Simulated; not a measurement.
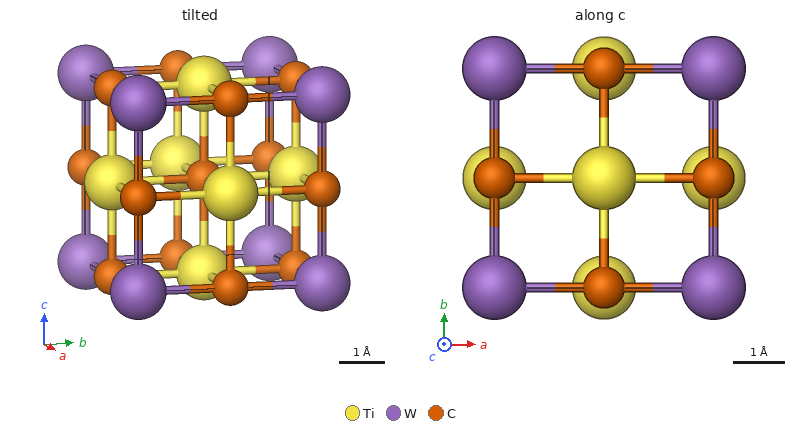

Ball-and-stick drawing of the structure, looking slightly off an axis and along the c axis. The conventional unit cell is drawn as a box. Cell: a = 4.33 Å, b = 4.33 Å, c = 4.33 Å, α = 90.00°, β = 90.00°, γ = 90.00°.

The initial geometry was a structure type filled with these elements by a generator (whether the compound takes this form wasn't checked). Earlier steps of the study, as a rule a relaxation of our own, may have changed the cell and positions, so they can lie some per cent off the listed ones. The program was used for an electronic-structure calculation on it.

Q: What is this?

A: The structure is one of Ti3WC4. Space group: Pm-3m (No. 221). Lattice: primitive cubic. In the cell are 3 Ti, 1 W, 4 C, which makes 1 formula unit. Ti is surrounded by six C in an octahedral arrangement at about 2.2 Å. W bonds to six C in an octahedral arrangement at about 2.2 Å. C takes two kinds of site: 3d with four Ti and two W in an octahedral arrangement (about 2.2 Å to Ti, 2.2 Å to W); 1b with six Ti in an octahedral arrangement at about 2.2 Å. Not all metal-metal contacts are counted. The bonds build a three-dimensional framework.

Computational set-up: unnamed code, DFT PBE, scalar-relativistic, plane waves, PAW, 420 eV cutoff, Brillouin-zone sampling on a 10×10×10 mesh, Gaussian smearing of 0.1 eV, no spin polarisation.

Q: Metal or not?

A: A metal: bands cross the Fermi level.

Q: Predict the Bader charges.

A: Ti +1.68 e; W +1.74 e; C -1.74 to -1.68 e.

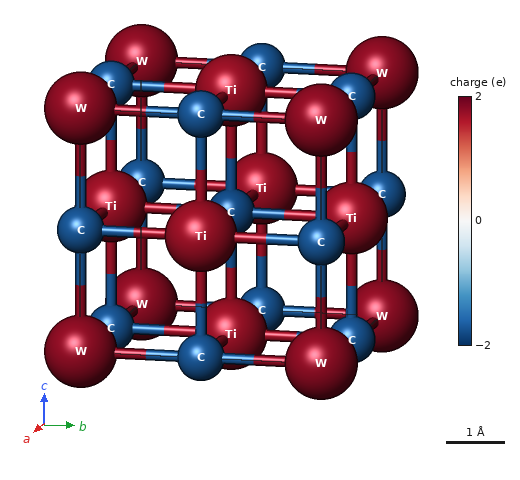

The atoms coloured by those charges. The run's cell of 8 atoms is drawn.

Q: Does this geometry sit at a stationary point of the energy?

A: Yes. All forces vanish to within 0.01 eV/Å. The pressure is 0.0 GPa, close to zero.

Time and hardware: a run of the PBE single point behind this (8 atoms in its input) took 2 min on one thread of Intel Xeon Platinum 8259CL (Skylake/Cascade Lake), with a peak memory of 0.58 GiB. Launch command: `dft run input.yaml --threads 1 --pin off --max-ram 2560MiB --backend cpu --events-out ev --progress --plain --runs-dir out`. The host was shared with other jobs. The program was a development build.
